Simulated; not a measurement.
# Single-point calculation, with input and output: ZrO$_{2}$ (part 1 of 2)

System: ZrO$_{2}$ (24 atoms in the cell).
Method: DFT, revPBE, plane waves, PAW, spin-polarised.

The structure derives from a Materials Project entry. Figures and captions count atoms from 1; the log counts them from 0 in places.

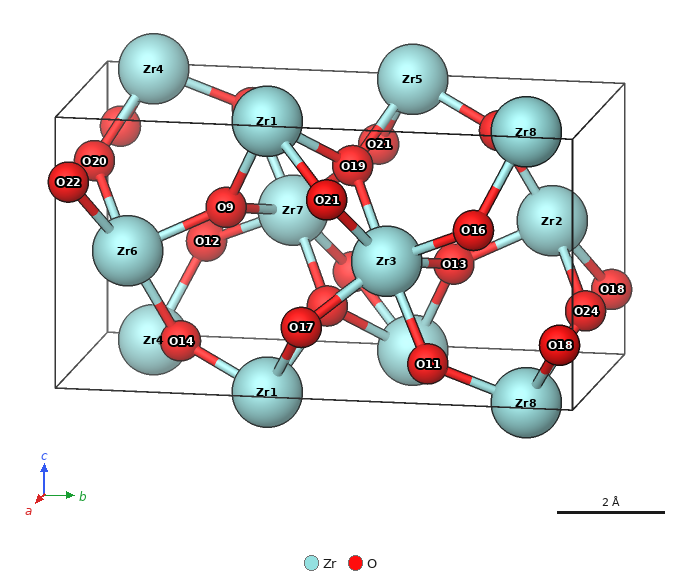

The structure (ball-and-stick view of the cell of the calculation, seen slightly off an axis; atoms are numbered from 1 in the order of the input).

Results in brief

```csv
quantity,value
outcome,converged
space group (tolerance 0.01 Å),Pbca (61)
electrons treated,192
free energy,−42648.9006 eV
Fermi energy,13.885 eV
gap on the k-point mesh,4.01 eV
net moment of the cell,0.00 μB
integrated absolute moment,0.00 μB
pressure,17.53 GPa
largest force (length of the vector),0.022 eV/Å
hardware,"4 threads of Intel Xeon @ 2.70GHz, 189 GiB of memory available, shared host"
wall time,42 s (CPU time 2.5 min)
peak memory,2.1 GiB
```

Settings chosen away from the usual ones: scf.convergence.dr2_threshold set to 1e-08; hamiltonian.xc set to revpbe (from pbe); magnetization set to {"spin_polarized": true}; basis.ecutwfc removed. Warnings of the run: spin is on but no starting moments are given; the SCF threshold is looser than advised for the printed stress. The cell is under a pressure of 17.5 GPa at this level, so it is not at its equilibrium volume.

The input
```yaml
crystal:
  lattice:
    - [5.0059344793, 0.0, 0.0]
    - [0.0, 9.9234694307, 0.0]
    - [0.0, 0.0, 5.2186718199]
  atoms:
    - { symbol: Zr, position: [0.7548129443, 0.3849774939, 0.9656635409] }
    - { symbol: Zr, position: [0.2451870557, 0.8849774939, 0.5343364591] }
    - { symbol: Zr, position: [0.7451870557, 0.6150225061, 0.4656635409] }
    - { symbol: Zr, position: [0.2548129443, 0.1150225061, 0.0343364591] }
    - { symbol: Zr, position: [0.2451870557, 0.6150225061, 0.0343364591] }
    - { symbol: Zr, position: [0.7548129443, 0.1150225061, 0.4656635409] }
    - { symbol: Zr, position: [0.2548129443, 0.3849774939, 0.5343364591] }
    - { symbol: Zr, position: [0.7451870557, 0.8849774939, 0.9656635409] }
    - { symbol: O, position: [0.6423540047, 0.2941264831, 0.6172748276] }
    - { symbol: O, position: [0.3576459953, 0.7941264831, 0.8827251724] }
    - { symbol: O, position: [0.8576459953, 0.7058735169, 0.1172748276] }
    - { symbol: O, position: [0.1423540047, 0.2058735169, 0.3827251724] }
    - { symbol: O, position: [0.3576459953, 0.7058735169, 0.3827251724] }
    - { symbol: O, position: [0.6423540047, 0.2058735169, 0.1172748276] }
    - { symbol: O, position: [0.1423540047, 0.2941264831, 0.8827251724] }
    - { symbol: O, position: [0.8576459953, 0.7941264831, 0.6172748276] }
    - { symbol: O, position: [0.9970213919, 0.475188216, 0.2619006753] }
    - { symbol: O, position: [0.0029786081, 0.975188216, 0.2380993247] }
    - { symbol: O, position: [0.5029786081, 0.524811784, 0.7619006753] }
    - { symbol: O, position: [0.4970213919, 0.024811784, 0.7380993247] }
    - { symbol: O, position: [0.0029786081, 0.524811784, 0.7380993247] }
    - { symbol: O, position: [0.9970213919, 0.024811784, 0.7619006753] }
    - { symbol: O, position: [0.4970213919, 0.475188216, 0.2380993247] }
    - { symbol: O, position: [0.5029786081, 0.975188216, 0.2619006753] }
kpoints:
  mp_grid: { grid: [6, 4, 4] }
hamiltonian:
  xc: revpbe
scf:
  occupations: { method: gaussian, width: 0.02 }
  convergence: { dr2_threshold: 1.0e-08 }
output:
  forces: true
  eigenvalues: true
  stress: true
magnetization:
  spin_polarized: true
```

Command:
```bash
dft run input.yaml --threads 4 --pin off --max-ram 10240MiB --backend cpu --events-out ev --progress --plain --runs-dir out
```

What the program printed
```
Warning: output.stress: scf.convergence.dr2_threshold = 1e-8 eV is looser than the 2.4e-9 eV advised for a printed stress (1e-10 eV for each atom of the cell: 24). What an SCF threshold leaves in a stress goes as its square root, and in the free energy as the threshold itself, and one threshold admits the most on a small cell: of the crystals measured, under no hybrid functional and no lock of the moments, on runs that ended without the residual-converged pass, on stresses that held no estimate of that error, the worst erred by over 100 MPa in a component at 1e-7 eV an atom and by under 5 at 1e-10. Set scf.convergence.dr2_threshold to 2.4e-9 eV or tighter. The threshold is an SCF's pass mark: one that does not reach it within its budget of iterations ends unconverged, or closes short of it on a stop that the run arms, and scf.convergence.dr2_threshold's page says what that costs each kind of run
band count auto-derived: 128 (N_el = 192.0; filled up to band 96; 120 by the electrons, moments and atoms)
Engine: dft, x86_64-unknown-linux-gnu
Pseudopotentials: kind: paw
Pseudopotential: Zr, paw, valence charge 12, recommended cutoff 420 eV (normal), Zr.paw
Pseudopotential: O, paw, valence charge 6, recommended cutoff 420 eV (normal), O.paw
Functional definition: revPBE
  parameter kappa = 1.245
  parameter beta = 0.06672455060314922
  exchange = pbe_x(kappa = kappa, mu = beta*pi^2/3)
  correlation = pbe_c(beta = beta)
Crystal: 24 atoms, lattice volume = 259.244 Å³
Basis set: ecut = 420 eV, 5089 PW (Γ), exchange–correlation on 72×144×72 points (8 copies of the dense FFT grid, shifted against one another)
Bands: 128, of which v1, the nominal top of the filled ones, is band 96 counted from 1 (95 counted from 0)
Symmetry: 8 space group operations
Space group: Pbca (ITA 61), of the structure as read, at distance tolerance 6.4e-5 Å
k-points: 36 of 96
Non-local potential: Zr, projectors of the file, l = 0: 3, l = 1: 2, l = 2: 2, l = 3: 2
Non-local potential: O, projectors of the file, l = 0: 2, l = 1: 2, l = 2: 1
PAW form: soft (Blöchl's): semilocal exchange-correlation on the pseudo side does not see the compensation charge
PAW frozen core: Zr, regenerated for the run's functional, and the local potential with it (the file was generated under x = pbe(κ = 0.804, μ = 0.2195149727645171), c = pbe(β = 0.06672455060314922))
PAW frozen core: O, regenerated for the run's functional, and the local potential with it (the file was generated under x = pbe(κ = 0.804, μ = 0.2195149727645171), c = pbe(β = 0.06672455060314922))
PAW one-centre angular grid: Zr, 590 points (default); XC on 64 Gauss nodes
PAW one-centre angular grid: O, 110 points (default); XC on 64 Gauss nodes
Initial density: superposition of atomic densities (chi_scale 0.1, normalization cell, long waves kept (reshape's long-wave potential 0.01 eV rms))
Initial wavefunctions: pseudopotential atomic-orbital guess
Functional: x = revpbe(κ = 1.245, μ = 0.2195149727645171), c = pbe(β = 0.06672455060314922)
SCF iter   1: F=—  HF=-42649.449866 eV  |F-HF|=—  |Δ(HF+E_count)|=         —  Δρ=3.04e-2 (↑3.04e-2 ↓3.04e-2)  dr2=8.74e0  dr2_m=0.00e0  M=0.000 μB ∫|m|=0.000 μB  β_m=0.30  ethr=3.10e-3  ⟨swp⟩=5.4  Hψ=16588  notcnv=0  defer=291
preconditioner: auto → Resta (q_TF=auto, 2.595 Å⁻¹)  ε∞=4.0  [insulator: Δε(μ)=4.059 eV  Ē_g=17.630 eV  σ=0.020 eV  W_gap=1.00  n_scr=76 (ndim 8)  ℏωp=30.6 eV  f_vac=0.000  D(μ)=0.00/eV (n_scr^D=0)  ε∞_Penn≈4.0]
spin=Collinear: Resta preconditioning applied to the charge; magnetization (m = ρ↑ − ρ↓) channel mixes plain (no charge-response kernel on spin).
SCF iter   2: F=—  HF=-42648.730110 eV  |F-HF|=—  |Δ(HF+E_count)|=   7.20e-1  Δρ=2.09e-2 (↑2.09e-2 ↓2.09e-2)  dr2=3.66e0  dr2_m=0.00e0  M=0.000 μB ∫|m|=0.000 μB  β_m=0.52  ethr=3.10e-3  ⟨swp⟩=2.0  Hψ=5547  notcnv=0  defer=889
SCF iter   3: F=—  HF=-42648.770235 eV  |F-HF|=—  |Δ(HF+E_count)|=   4.01e-2  Δρ=7.53e-3 (↑7.53e-3 ↓7.53e-3)  dr2=5.74e-1  dr2_m=0.00e0  M=0.000 μB ∫|m|=0.000 μB  β_m=0.59  ethr=1.90e-3  ⟨swp⟩=3.0  Hψ=7412  notcnv=0  defer=902
SCF iter   4: F=—  HF=-42648.872149 eV  |F-HF|=—  |Δ(HF+E_count)|=   1.02e-1  Δρ=1.81e-3 (↑1.81e-3 ↓1.81e-3)  dr2=2.30e-2  dr2_m=0.00e0  M=0.000 μB ∫|m|=0.000 μB  β_m=0.80  ethr=2.99e-4  ⟨swp⟩=2.0  Hψ=6020  notcnv=0  defer=902
SCF iter   5: F=—  HF=-42648.899873 eV  |F-HF|=—  |Δ(HF+E_count)|=   2.77e-2  Δρ=9.48e-4 (↑9.48e-4 ↓9.48e-4)  dr2=7.49e-3  dr2_m=0.00e0  M=0.000 μB ∫|m|=0.000 μB  β_m=0.68  ethr=1.20e-5  ⟨swp⟩=2.0  Hψ=6260  notcnv=0  defer=902
SCF iter   6: F=—  HF=-42648.899651 eV  |F-HF|=—  |Δ(HF+E_count)|=   2.22e-4  Δρ=2.58e-4 (↑2.58e-4 ↓2.58e-4)  dr2=5.02e-4  dr2_m=0.00e0  M=0.000 μB ∫|m|=0.000 μB  β_m=0.83  ethr=3.90e-6  ⟨swp⟩=2.0  Hψ=6008  notcnv=0  defer=902
SCF iter   7: F=—  HF=-42648.900344 eV  |F-HF|=—  |Δ(HF+E_count)|=   6.92e-4  Δρ=5.38e-5 (↑5.38e-5 ↓5.38e-5)  dr2=1.85e-5  dr2_m=0.00e0  M=0.000 μB ∫|m|=0.000 μB  β_m=0.92  ethr=2.61e-7  ⟨swp⟩=2.0  Hψ=5976  notcnv=0  defer=902
SCF iter   8: F=—  HF=-42648.900268 eV  |F-HF|=—  |Δ(HF+E_count)|=   7.52e-5  Δρ=7.13e-6 (↑7.13e-6 ↓7.13e-6)  dr2=4.26e-7  dr2_m=0.00e0  M=0.000 μB ∫|m|=0.000 μB  β_m=0.96  ethr=9.63e-9  ⟨swp⟩=2.0  Hψ=6874  notcnv=0  defer=902
SCF iter   9: F=—  HF=-42648.900622 eV  |F-HF|=—  |Δ(HF+E_count)|=   3.53e-4  Δρ=1.51e-6 (↑1.51e-6 ↓1.51e-6)  dr2=2.16e-8  dr2_m=0.00e0  M=0.000 μB ∫|m|=0.000 μB  β_m=0.98  ethr=2.22e-10  ⟨swp⟩=2.0  Hψ=7843  notcnv=0  defer=902
SCF iter  10: F=-42648.900622 eV  HF=-42648.900622 eV  |F-HF|=9.17e-10  |Δ(HF+E_count)|=   3.49e-8  Δρ=3.02e-7 (↑3.02e-7 ↓3.02e-7)  dr2=6.95e-10  dr2_m=0.00e0  M=0.000 μB ∫|m|=0.000 μB  ethr=5.21e-12  ⟨swp⟩=9.5  Hψ=18836  notcnv=0
SCF 1 converged in 10 iterations: F = -42648.900622 eV  dr2 = 6.95e-10
  greatest PAW one-centre occupation: 0.995 electrons in one spin orbital (limit 2), on the Zr atom at site 6 (counted from 0), in its partial waves of l = 0
```

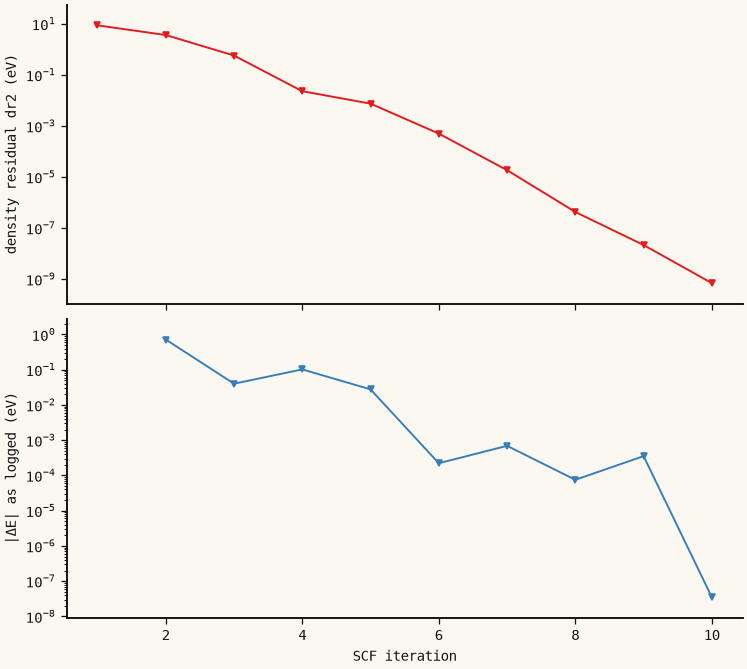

Convergence of the self-consistent field: density residual dr2 and size of the energy change against the SCF iteration. The residual falls at every step.

```
SCF converged after 10 iterations
Magnetization: 0.0000 μB (96.0000 up, 96.0000 down)
Absolute magnetization: 0.0000 μB (∫|ρ↑−ρ↓|)
Spin contamination: 0.0000 ħ² per cell (⟨S²⟩ above its minimum at these occupations)
Per-site moments (μB) at R_I (Å): [(0.0, 0.8354373493181066), (0.0, 0.8354373493181071), (0.0, 0.8354373493181065), (0.0, 0.8354373493181066), (0.0, 0.8354373493181066), (0.0, 0.8354373493181065), (0.0, 0.8354373493181069), (0.0, 0.8354373493181069), (0.0, 0.8354373493181065), (0.0, 0.8354373493181066), (0.0, 0.8354373493181069), (0.0, 0.8354373493181069), (0.0, 0.8354373493181071), (0.0, 0.8354373493181066), (0.0, 0.8354373493181066), (0.0, 0.8354373493181065), (0.0, 0.8738896731194209), (0.0, 0.8738896731194211), (0.0, 0.8738896731194207), (0.0, 0.8738896731194209), (0.0, 0.8738896731194209), (0.0, 0.8738896731194207), (0.0, 0.8738896731194211), (0.0, 0.8738896731194211)]
Free energy (F): -42648.900622 eV
Harris-Foulkes:  -42648.900622 eV  (|F-HF|=9.17e-10)
Internal energy: -42648.900622 eV  (E = F + TS)
E sigma→0 (E₀):  -42648.900622 eV
Fermi energy:    13.884943 eV
--- Per-component energies (eV) ---
  E_band       = -446.169240
  E_kinetic    = 5535.599834
  E_local      = -9075.175235  (includes V_loc(G=0)·N_el)
  E_nonlocal   = 1357.360308
  E_hartree    = 3001.565968
  E_xc         = -2508.729261
  E_vxc        = -3074.526136  (∫ρ·V_xc dr)
  E_paw        = -26206.921071  (= ΣΔE_a)
  E_vpaw       = -1192.599234  (= ΣTr[D̂ρ^β])
  E_aug_tail   = 0.039491  (compensation charges beyond the density's cutoff)
  E_ewald      = -14751.946028
  E_core_change = -0.694627  (= ΣΔE_core)
  E_smearing   = -0.000000  (= −TS)
  E_closure    = -0.000000  (closes the sum)
  Σ components = -42648.900622   (vs F -42648.900622, Δ=0.00e0)
```
